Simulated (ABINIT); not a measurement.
# LuBi2O4Cl (P4/mmm): bands and cutoff in G0W0 with ABINIT

What does each rung of G0W0 on LuBi2O4Cl (P4/mmm) cost, and what does it buy?

Calculated with ABINIT 10.8.3; PBEsol and many-body steps on it, plane waves.

### 1. Starting point

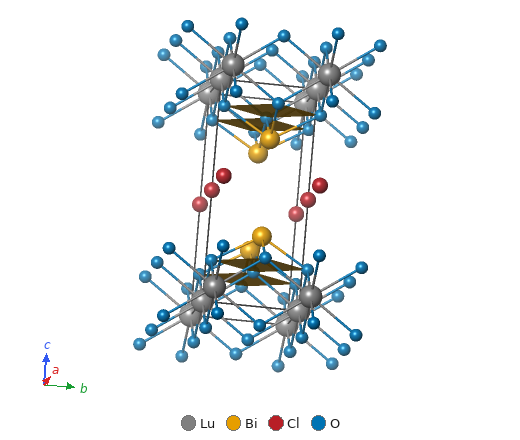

The cell as given, from a free direction (lutetium grey, bismuth orange, chlorine red, oxygen blue). 2×1×1 cells are drawn. Some periodic images of atoms are drawn too.

The cell and positions come from the Crystallography Open Database and are kept as given unless a step says otherwise. Spin-orbit coupling is left out unless a step names it.

### 2. Empty states on the mesh, 4×4×2 mesh, 235 bands

This step: ABINIT 10.8.3; DFT, PBEsol, plane waves, norm-conserving pseudopotentials.

The sums over transitions need many empty states on a uniform mesh; this step solves for them.

Input file run.abi:

```
acell 3*1.0 Angstrom
rprim 
  3.823200000000 0.000000000000 0.000000000000
  0.000000000000 3.823200000000 0.000000000000
  0.000000000000 0.000000000000 8.856000000000
ntypat 4
znucl 71 83 17 8
natom 8
typat 1 2 2 3 4 4 4 4
xred 
  0.000000000000 0.000000000000 0.000000000000
  0.500000000000 0.500000000000 0.719300000000
  0.500000000000 0.500000000000 0.280700000000
  0.000000000000 0.000000000000 0.500000000000
  0.500000000000 0.000000000000 0.848000000000
  0.000000000000 0.500000000000 0.848000000000
  0.500000000000 0.000000000000 0.152000000000
  0.000000000000 0.500000000000 0.152000000000
pp_dirpath "pseudos"
pseudos "Lu.upf, Bi.upf, Cl.upf, O.upf"
ecut 46
ngkpt 4 4 2
nshiftk 1
shiftk 0 0 0
kptopt 1
chksymbreak 0
iscf -2
irdden 1
istwfk *1
nband 235
nbdbuf 20
tolwfr 1e-09
nstep 60
prtvol 0
indata_prefix "in"
outdata_prefix "out"
tmpdata_prefix "tmp"
```

On the command line:

```sh
$ OMP_NUM_THREADS=1 mpirun -n 8 abinit run.abi > log
```

Numbers of over 12 decimals in the logs are rounded to 6 here.

The program printed:

```text
.Version 10.8.3 of ABINIT. v10.8.2 released Aug 2026.

 Symmetries : space group P4/m m m (#123); Bravais tP (primitive tetrag.)
[... echo of the input left out ...]
== DATASET  1 ==================================================================
-   mpi_nproc: 8, omp_nthreads: 1 (-1 if OMP is not activated)
-    --> not optimal distribution: autoparal keyword recommended in input file <--

--- !DatasetInfo
iteration_state: {dtset: 1, }
dimensions: {natom: 8, nkpt: 12, mband: 235, nsppol: 1, nspinor: 1, nspden: 1, mpw: 13080, }
cutoff_energies: {ecut:  46.0, pawecutdg:  -1.0, }
[...]
2.51117    2.51351    2.52863    2.53930    2.53930    2.58011    2.58910    2.61211
   2.61211    2.61372    2.61372    2.64823    2.65004    2.65106    2.65868    2.67898
   2.70837    2.70910    2.71118
 prteigrs : prtvol=0 or 1, do not print more k-points.

== END DATASET(S) ==============================================================
================================================================================

 -outvars: echo values of variables after computation  --------
            nband         235
             nkpt          12
          spgroup         123
 [... the other variables as echoed above ...]

 Calculation completed.
```

The job ended after 10 min (8 MPI ranks of Arm Neoverse N1, shared host; peak memory 1.3 GiB).

This step gave:

```yaml
gap: 1.089 eV
k_of_the_valence_top: 0.5, 0.5, 0
k_of_the_conduction_bottom: 0, 0, 0
least_direct_gap: 1.474 eV
k_points_computed: 12
lowest_point_of_the_top_converged_band_above_the_valence_top: 62.1187 eV
```

On this mesh the gap is 1.089 eV.

The density comes from a self-consistent run that is not shown.

### 3. Screening, 4×4×2 mesh, 64 bands, screening to 51.7 eV

The RPA dielectric matrix is built and inverted for each q.

This step: RPA screening on PBEsol, plane waves, norm-conserving pseudopotentials.

run.abi: that of step 2 with these lines changed.

```diff
@@ -26,10 +26,11 @@
 chksymbreak 0
-iscf -2
-irdden 1
 istwfk *1
-nband 235
-nbdbuf 20
-tolwfr 1e-09
-nstep 60
-prtvol 0
+occopt 1
+irdwfk 1
+optdriver 3
+nband 64
+ecuteps 1.9
+inclvkb 2
+awtr 1
+symchi 1
 indata_prefix "in"
```

The program printed:

```text
.Version 10.8.3 of ABINIT. v10.8.2 released Aug 2026.

 Symmetries : space group P4/m m m (#123); Bravais tP (primitive tetrag.)
[... echo of the input left out ...]
== DATASET  1 ==================================================================
-   mpi_nproc: 8, omp_nthreads: 1 (-1 if OMP is not activated)

--- !DatasetInfo
iteration_state: {dtset: 1, }
dimensions: {natom: 8, nkpt: 12, mband: 64, nsppol: 1, nspinor: 1, nspden: 1, mpw: 13080, }
cutoff_energies: {ecut:  46.0, pawecutdg:  -1.0, }
electrons: {nelect:   8.60000000E+01, charge:   0.00000000E+00, occopt:   1.00000000E+00, tsmear:   1.00000000E-02, }

 SCREENING: Calculation of the susceptibility and dielectric matrices

 Based on a program developped by R.W. Godby, V. Olevano, G. Onida, and L. Reining.
 Incorporated in ABINIT by V. Olevano, G.-M. Rignanese, and M. Torrent.
.Using double precision arithmetic ; gwpc =  8

[... cell and pseudopotentials left out ...]
--------------------------------------------------------------------------------

 ==== K-mesh for the wavefunctions ====
 Number of points in the irreducible wedge :    12
[... list of points left out ...]
 Together with 16 symmetry operations and time-reversal symmetry
 yields    32 points in the full Brillouin Zone.

 ==== Q-mesh for the screening function ====
 Number of points in the irreducible wedge :    12
[... list of points left out ...]
 Together with 16 symmetry operations and time-reversal symmetry
 yields    32 points in the full Brillouin Zone.

 setmesh: FFT mesh size selected  =    27x   27x   64
          total number of points  =        46656

 vcoul_init : cutoff-mode = AUXILIARY_FUNCTION
 q-points for optical limit:   1
     1)      0.000010    0.000020    0.000030

- screening: taking advantage of time-reversal symmetry
- Maximum band index for partially occupied states nbvw = 43
- Remaining bands to be divided among processors   nbcw = 21
- Number of bands treated by each node ~2

 Number of electrons calculated from density =   86.0000; Expected =   86.0000
 average of density, n =  0.098449
 r_s =    1.3435
 omega_plasma =   30.2664 [eV]

 calculating chi0 at frequencies [eV] :
  1    0.000000E+00    0.000000E+00
  2    0.000000E+00    3.026640E+01

--------------------------------------------------------------------------------
  q-point number  1        q = ( 0.000000, 0.000000, 0.000000) [r.l.u.]
--------------------------------------------------------------------------------
[... chi0 elements left out ...]
 For q-point:  0.000010 0.000020 0.000030
  dielectric constant =   5.8187
  dielectric constant without local fields =   6.3494

  Average fulfillment of the sum rule on Im[epsilon] for q-point    1 :     23.70  [%]
[... wings left out ...]
  q-point number  2        q = ( 0.250000, 0.000000, 0.000000) [r.l.u.]
--------------------------------------------------------------------------------
[... chi0 elements left out ...]
  Average fulfillment of the sum rule on Im[epsilon] for q-point    2 :     29.67  [%]

 [... 10 further q-points ...]
```

Elapsed: 84 s, on 8 MPI ranks; peak memory 5.6 GiB; 11 min of CPU time.

This step gave:

- ε∞ with local fields, on this mesh, along the program's q direction: 5.819
- the same without local fields: 6.349
- plasma frequency: 30.27 eV
- plane waves in the screening matrix: 111

Local fields lower ε∞ by 8 %. On a Γ-centred mesh this coarse the value itself is usually too large, while a short band sum pulls it down.

### 4. 64 bands, 51.7 eV

The self-energy is evaluated for the states that the input lists, and the levels follow from it, in one-shot runs by the linearised quasiparticle equation.

This step: G0W0 on PBEsol, plane waves, norm-conserving pseudopotentials.

run.abi: that of step 3 with these lines changed.

```diff
@@ -29,8 +29,17 @@
 irdwfk 1
-optdriver 3
+optdriver 4
 nband 64
+gwcalctyp 0
+ecutsigx 46
+symsigma 1
+nkptgw 2
+kptgw 
+  0.5000000000 0.5000000000 0.0000000000
+  0.0000000000 0.0000000000 0.0000000000
+bdgw 
+  42 45
+  41 45
 ecuteps 1.9
-inclvkb 2
-awtr 1
-symchi 1
+irdscr 1
+ppmodel 1
 indata_prefix "in"
```

The program printed:

```text
.Version 10.8.3 of ABINIT. v10.8.2 released Aug 2026.

 Symmetries : space group P4/m m m (#123); Bravais tP (primitive tetrag.)
[... echo of the input left out ...]
== DATASET  1 ==================================================================
-   mpi_nproc: 8, omp_nthreads: 1 (-1 if OMP is not activated)

--- !DatasetInfo
iteration_state: {dtset: 1, }
dimensions: {natom: 8, nkpt: 12, mband: 64, nsppol: 1, nspinor: 1, nspden: 1, mpw: 13080, }
cutoff_energies: {ecut:  46.0, pawecutdg:  -1.0, }
electrons: {nelect:   8.60000000E+01, charge:   0.00000000E+00, occopt:   1.00000000E+00, tsmear:   1.00000000E-02, }

 SIGMA: Calculation of the GW corrections

 Based on a program developped by R.W. Godby, V. Olevano, G. Onida, and L. Reining.
 Incorporated in ABINIT by V. Olevano, G.-M. Rignanese, and M. Torrent.
.Using double precision arithmetic ; gwpc =  8

[... cell and pseudopotentials left out ...]
--------------------------------------------------------------------------------

 ==== K-mesh for the wavefunctions ====
 Number of points in the irreducible wedge :    12
[... list of points left out ...]
 Together with 16 symmetry operations and time-reversal symmetry
 yields    32 points in the full Brillouin Zone.

 ==== Q-mesh for screening function ====
 Number of points in the irreducible wedge :    12
[... list of points left out ...]
 Together with 16 symmetry operations and time-reversal symmetry
 yields    32 points in the full Brillouin Zone.

 vcoul_init : cutoff-mode = AUXILIARY_FUNCTION
 q-points for optical limit:   1
     1)      0.000010    0.000020    0.000030
 setmesh: FFT mesh size selected  =    45x   45x  108
          total number of points  =       218700

 Number of electrons calculated from density =   86.0000; Expected =   86.0000
 average of density, n =  0.098449
 r_s =    1.3435
 omega_plasma =   30.2664 [eV]

 === KS Band Gaps ===
  >>>> For spin  1
   Minimum direct gap =   1.4738 [eV], located at k-point      :   0.0000  0.0000  0.0000
   Fundamental gap    =   1.0891 [eV], Top of valence bands at :   0.5000  0.5000  0.0000
                                       Bottom of conduction at :   0.0000  0.0000  0.0000
 SIGMA fundamental parameters:
 PLASMON POLE MODEL  1
 number of plane-waves for SigmaX                12987
 number of plane-waves for SigmaC and W            111
 number of plane-waves for wavefunctions         12987
 number of bands                                    64
 number of independent spin polarizations            1
 number of spinorial components                      1
 number of k-points in IBZ                          12
 number of q-points in IBZ                          12
 number of symmetry operations                      16
 number of k-points in BZ                           32
 number of q-points in BZ                           32
 number of frequencies for dSigma/dE                 9
 frequency step for dSigma/dE [eV]                0.25
 number of omega for Sigma on real axis              0
 max omega for Sigma on real axis  [eV]           0.00
 zcut for avoiding poles [eV]                     0.10

 EPSILON^-1 parameters (SCR file):
 dimension of the eps^-1 matrix on file            111
 dimension of the eps^-1 matrix used               111
 number of plane-waves for wavefunctions         12987
 number of bands                                    64
 number of q-points in IBZ                          12
 number of frequencies                               2
 number of real frequencies                          1
 number of imag frequencies                          1

 matrix elements of self-energy operator (all in [eV])

 Perturbative Calculation

--- !SelfEnergy_ee
iteration_state: {dtset: 1, }
kpoint     : [   0.500,    0.500,    0.000, ]
spin       : 1
KS_gap     :    3.651
QP_gap     :    4.678
Delta_QP_KS:    1.027
data: !SigmaeeData |
     Band     E0 <VxcDFT>   SigX SigC(E0)      Z dSigC/dE  Sig(E)    E-E0       E
       42   4.544 -20.267 -24.608   4.769   0.765  -0.308 -19.939   0.328   4.871
       43   5.369 -22.597 -27.351   5.306   0.768  -0.302 -22.173   0.424   5.793
       44   9.020 -13.637 -10.026  -1.862   0.829  -0.206 -12.187   1.451  10.470
       45   9.020 -13.637 -10.026  -1.862   0.829  -0.206 -12.187   1.451  10.470

--- !SelfEnergy_ee
iteration_state: {dtset: 1, }
kpoint     : [   0.000,    0.000,    0.000, ]
spin       : 1
KS_gap     :    1.474
QP_gap     :    2.134
Delta_QP_KS:    0.660
data: !SigmaeeData |
     Band     E0 <VxcDFT>   SigX SigC(E0)      Z dSigC/dE  Sig(E)    E-E0       E
       41   4.581 -21.759 -26.667   5.299   0.764  -0.309 -21.460   0.298   4.879
       42   4.581 -21.759 -26.667   5.299   0.764  -0.309 -21.460   0.298   4.879
       43   4.985 -19.901 -23.631   4.132   0.781  -0.281 -19.587   0.314   5.299
       44   6.458 -11.579  -8.544  -1.883   0.846  -0.182 -10.604   0.974   7.433
       45   9.198 -12.684  -9.281  -1.916   0.842  -0.188 -11.433   1.251  10.449

== END DATASET(S) ==============================================================
================================================================================

 -outvars: echo values of variables after computation  --------
           etotal      0.0000000000E+00
            nband          64
             nkpt          12
          spgroup         123
 [... the other variables as echoed above ...]

 Calculation completed.
```

The job ended after 18 s (8 MPI ranks; peak memory 3.5 GiB; 2.3 min of CPU time).

Numbers from this step:

* G0W0 gap on the points computed: 1.640 eV
* starting gap on the mesh: 1.089 eV
* k of the valence top: 0.5, 0.5, 0
* k of the conduction bottom: 0, 0, 0
* Z at the valence top: 0.768
* Z at the conduction bottom: 0.846
* least direct G0W0 gap on the computed points: 2.134 eV

The gap on the mesh goes from 1.09 eV to 1.64 eV, a correction of +0.55 eV.

### 5. Screening, 4×4×2 mesh, 113 bands, screening to 98 eV

This step: RPA screening on PBEsol, plane waves, norm-conserving pseudopotentials.

run.abi: that of step 4 with these lines changed.

```diff
@@ -29,17 +29,8 @@
 irdwfk 1
-optdriver 4
-nband 64
-gwcalctyp 0
-ecutsigx 46
-symsigma 1
-nkptgw 2
-kptgw 
-  0.5000000000 0.5000000000 0.0000000000
-  0.0000000000 0.0000000000 0.0000000000
-bdgw 
-  42 45
-  41 45
-ecuteps 1.9
-irdscr 1
-ppmodel 1
+optdriver 3
+nband 113
+ecuteps 3.6
+inclvkb 2
+awtr 1
+symchi 1
 indata_prefix "in"
```

The program printed:

```text
.Version 10.8.3 of ABINIT. v10.8.2 released Aug 2026.

 Symmetries : space group P4/m m m (#123); Bravais tP (primitive tetrag.)
[... echo of the input left out ...]
== DATASET  1 ==================================================================
-   mpi_nproc: 8, omp_nthreads: 1 (-1 if OMP is not activated)

--- !DatasetInfo
iteration_state: {dtset: 1, }
dimensions: {natom: 8, nkpt: 12, mband: 113, nsppol: 1, nspinor: 1, nspden: 1, mpw: 13080, }
cutoff_energies: {ecut:  46.0, pawecutdg:  -1.0, }
electrons: {nelect:   8.60000000E+01, charge:   0.00000000E+00, occopt:   1.00000000E+00, tsmear:   1.00000000E-02, }

 SCREENING: Calculation of the susceptibility and dielectric matrices

 Based on a program developped by R.W. Godby, V. Olevano, G. Onida, and L. Reining.
 Incorporated in ABINIT by V. Olevano, G.-M. Rignanese, and M. Torrent.
.Using double precision arithmetic ; gwpc =  8

[... cell and pseudopotentials left out ...]
--------------------------------------------------------------------------------

 ==== K-mesh for the wavefunctions ====
 Number of points in the irreducible wedge :    12
[... list of points left out ...]
 Together with 16 symmetry operations and time-reversal symmetry
 yields    32 points in the full Brillouin Zone.

 ==== Q-mesh for the screening function ====
 Number of points in the irreducible wedge :    12
[... list of points left out ...]
 Together with 16 symmetry operations and time-reversal symmetry
 yields    32 points in the full Brillouin Zone.

 setmesh: FFT mesh size selected  =    30x   30x   72
          total number of points  =        64800

 vcoul_init : cutoff-mode = AUXILIARY_FUNCTION
 q-points for optical limit:   1
     1)      0.000010    0.000020    0.000030

- screening: taking advantage of time-reversal symmetry
- Maximum band index for partially occupied states nbvw = 43
- Remaining bands to be divided among processors   nbcw = 70
- Number of bands treated by each node ~8

 Number of electrons calculated from density =   86.0000; Expected =   86.0000
 average of density, n =  0.098449
 r_s =    1.3435
 omega_plasma =   30.2664 [eV]

 calculating chi0 at frequencies [eV] :
  1    0.000000E+00    0.000000E+00
  2    0.000000E+00    3.026640E+01

--------------------------------------------------------------------------------
  q-point number  1        q = ( 0.000000, 0.000000, 0.000000) [r.l.u.]
--------------------------------------------------------------------------------
[... chi0 elements left out ...]
 For q-point:  0.000010 0.000020 0.000030
  dielectric constant =   5.9214
  dielectric constant without local fields =   6.6577

  Average fulfillment of the sum rule on Im[epsilon] for q-point    1 :     45.26  [%]
[... wings left out ...]
  q-point number  2        q = ( 0.250000, 0.000000, 0.000000) [r.l.u.]
--------------------------------------------------------------------------------
[... chi0 elements left out ...]
  Average fulfillment of the sum rule on Im[epsilon] for q-point    2 :     52.62  [%]

 [... 10 further q-points ...]
```

The job ended after 5.2 min (8 MPI ranks; peak memory 7.9 GiB).

Numbers from this step:

* ε∞ with local fields, on this mesh, along the program's q direction: 5.921
* the same without local fields: 6.658
* plasma frequency: 30.27 eV
* plane waves in the screening matrix: 267

(Continued in part 2 of 2.)

[Paths, hosts, dates, memory and timing lines, banners, echoed tables and standing remarks are left out of the program output.]

[Logs are printed without paths, hosts, clocks, repeated set-up lines and the standing remarks that a program may print on its own settings, such as how far it seeks lower states.]

[Runs of the session that timed out or met a known fault of the program may be left out.]

[Hosts, paths, dates, database ids (printed as entryN), source tags and the programs' standing remarks are cut or masked in the printed files.]

[G0W0 gaps are taken among the corrected bands and points alone; a level outside them can change the order at an edge.]

[Where the unnamed code stands beside ABINIT at settings called matched, ABINIT's density can come from a denser mesh and the files from another edition; pairs whose starting gaps differed by over 0.03 eV were left out, so agreement reads better than it is.]
